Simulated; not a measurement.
# CHB (triplet): inputs that go wrong at a displaced geometry (v2)

3 inputs are run for CHB (triplet) as typed; the log has to tell whether the result can be used and what must change.

Program: an electronic-structure code, Gaussian basis. Level of theory: the settings change from run to run. These are calculated values, not measurements.

21 further runs of the same task are left out: 7 that didn't finish, 14 set aside as unsound or not needed. Runs told in other sessions of the task aren't counted.

### 1 The geometry

The geometry is a PBE0/def2-TZVP stationary point (not a proven minimum) with its atoms shifted at random (size 0.100 Å).

3 atoms, charge 0, spin multiplicity 3.

Atoms are counted from 1 here; the program's logs count them from 0.

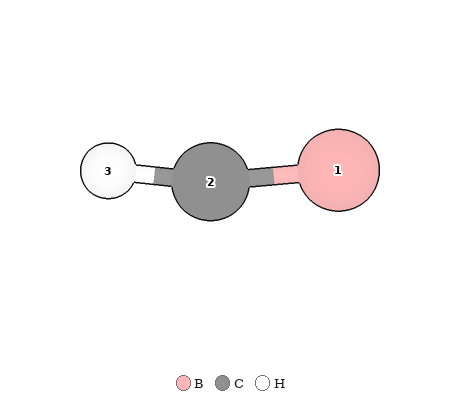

The geometry (boron pink, carbon grey, hydrogen white); atoms are numbered from 1 in the order of the file.

Geometry (Å):

```tsv
atom	x (Å)	y (Å)	z (Å)
B1	0.0844	0.0052	1.2542
C2	-0.0805	0.0136	-0.0876
H3	-0.0039	-0.0188	-1.1666
```

### 2 Try 1

in.yaml reads:

```yaml
crystal:
  periodic: [false, false, false]
  atoms:
    - {symbol: B, position_ang: [0.084376, 0.005225, 1.254198]}
    - {symbol: C, position_ang: [-0.080498, 0.013599, -0.087608]}
    - {symbol: H, position_ang: [-0.003878, -0.018825, -1.166590]}
basis:
  gaussian: {orbitals: 6-31G}
magnetization: {spin_polarized: false, initial_magnetization: 2}
correlation: {active_space: {window: {electrons: 4, orbitals: 4}, places: [1, 2]}}
```

Command:

```bash
$ dft run in.yaml --threads 1 --pin off --events-out ev --progress --plain --max-ram 2393MiB
```

Output:

```text
Error: invalid value for `correlation.active_space`: name one of window, places and ras
```

It took 0.03 s on 1 thread of Arm Neoverse V1, shared host.

What is wrong: The run was refused. The active space is defined twice. Cure: keep one definition.

### 3 Try 2

in.yaml reads:

```yaml
crystal:
  periodic: [false, false, false]
  atoms:
    - {symbol: B, position_ang: [0.084376, 0.005225, 1.254198]}
    - {symbol: C, position_ang: [-0.080498, 0.013599, -0.087608]}
    - {symbol: H, position_ang: [-0.003878, -0.018825, -1.166590]}
basis:
  gaussian: {orbitals: def2-SVP}
magnetization: {spin_polarized: false, initial_magnetization: 2}
correlation: {method: fic_nevpt4_sd, electrons: outside_noble_gas, active_space: {window: {electrons: 4, orbitals: 4}}}
symmetry: c1
```

The command is unchanged.

Output:

```text
Error: YAML parse error: error: line 11 column 1: unknown field `symmetry`, expected one of crystal, accuracy, basis, kpoints, hamiltonian, magnetization, projection, total_charge, correlation, batch, efield, external_charges, scf, relax, neb, saddle, md, ramp, phonons, dielectric, real_time, elastic, magnetic_configurations, gw, evaluate, workflow, output, checkpoint, execution
  --> <input>:11:1
   |
 9 | magnetization: {spin_polarized: false, initial_magnetization: 2}
10 | correlation: {method: fic_nevpt4_sd, electrons: outside_noble_gas…
11 | symmetry: c1
   | ^ unknown field `symmetry`, expected one of crystal, accuracy, basis, kpoints, hamiltonian, magnetization, projection, total_charge, correlation, batch, efield, external_charges, scf, relax, neb, saddle, md, ramp, phonons, dielectric, real_time, elastic, magnetic_configurations, gw, evaluate, workflow, output, checkpoint, execution
```

Run time: 0.03 s. Hardware: 1 thread of Arm Neoverse V1, shared host.

Diagnosis: The run was refused. The input holds a key that the program doesn't read here. Cure: remove it or spell it as the reference does.

### 4 Try 3

in.yaml reads:

```yaml
crystal:
  periodic: [false, false, false]
  atoms:
    - {symbol: B, position_ang: [0.044652, 0.002765, 0.663722]}
    - {symbol: C, position_ang: [-0.042600, 0.007197, -0.046362]}
    - {symbol: H, position_ang: [-0.002052, -0.009962, -0.617359]}
basis:
  gaussian: {orbitals: aug-cc-pVDZ}
magnetization: {spin_polarized: false, initial_magnetization: 2}
correlation: {method: ccsd, electrons: valence}
```

Launched as before.

Output (excerpt; [...] marks lines left out):

```text
Functional definition: HF
  name "HF"
  cite "Fock, Z. Phys. 61, 126 (1930) doi:10.1007/BF01340294"
  parent pbe
[...]
553 factors; integrals over basis functions are off by at most 8.3e-5 eV
[...]
mean field -1652.97568156 eV, -60.7457358701 hartree, gradient 1.5e-6 eV, S^2 2.000000; 8 other end points of the search recorded, 0 dependent functions left out
[...]
determinant -1652.97568156 eV, -60.7457358701 hartree, with singles and doubles -1656.98194071 eV, -60.8929631783 hartree
determinant -1652.37311832 eV, -60.7235920795 hartree, with singles and doubles -1656.42483916 eV, -60.8724900739 hartree
determinant -1651.51662555 eV, -60.6921165508 hartree, with singles and doubles -1655.80477540 eV, -60.8497031510 hartree
2 core orbitals not correlated: weight in the atoms' cores, before any rotation towards them, 0.999 or more for the frozen orbitals, at most 0.000 for the correlated occupied ones
reference -1652.97568156 eV, -60.7457358701 hartree; 5, 3 occupied and 48, 50 virtual orbitals, 553 factors
second order -3.38190219 eV of doubles, -0.07399843 eV of singles
cycle   1  -4.01097548 eV  change   -2.1e-1 eV  update   1.5e-2
[...]
cycle  12  -4.03276684 eV  change   -1.7e-7 eV  update   5.0e-6
Total energy: -1657.00844840 eV, -60.8939373179 hartree
```

It took 2.6 s on 1 thread of Arm Neoverse V1, shared host.

What is wrong: The run converged, which proves nothing about the input. The coordinates are scaled by the bohr-ångström factor. The shortest distance is 0.57 Å, against 1.08 Å in the geometry of step 1. Its energy belongs to another geometry. To mend it, restore the coordinates in ångström.

### 5 How the runs ended

```tsv
try	level	ended	cause	time
1	CASSCF(4,4)/6-31G	refused	the active space is defined twice	0.03 s
2	NEVPT4(SD)(4,4)/def2-SVP	refused	the input holds a key that the program doesn't read here	0.03 s
3	CCSD on ROHF/aug-cc-pVDZ	converged	the coordinates are scaled by the bohr-ångström factor	2.6 s
```

2 refused, 1 converged. The input that converges on a wrong geometry or spin is the dangerous one: no error points at it, so geometry and ⟨S²⟩ have to be checked.
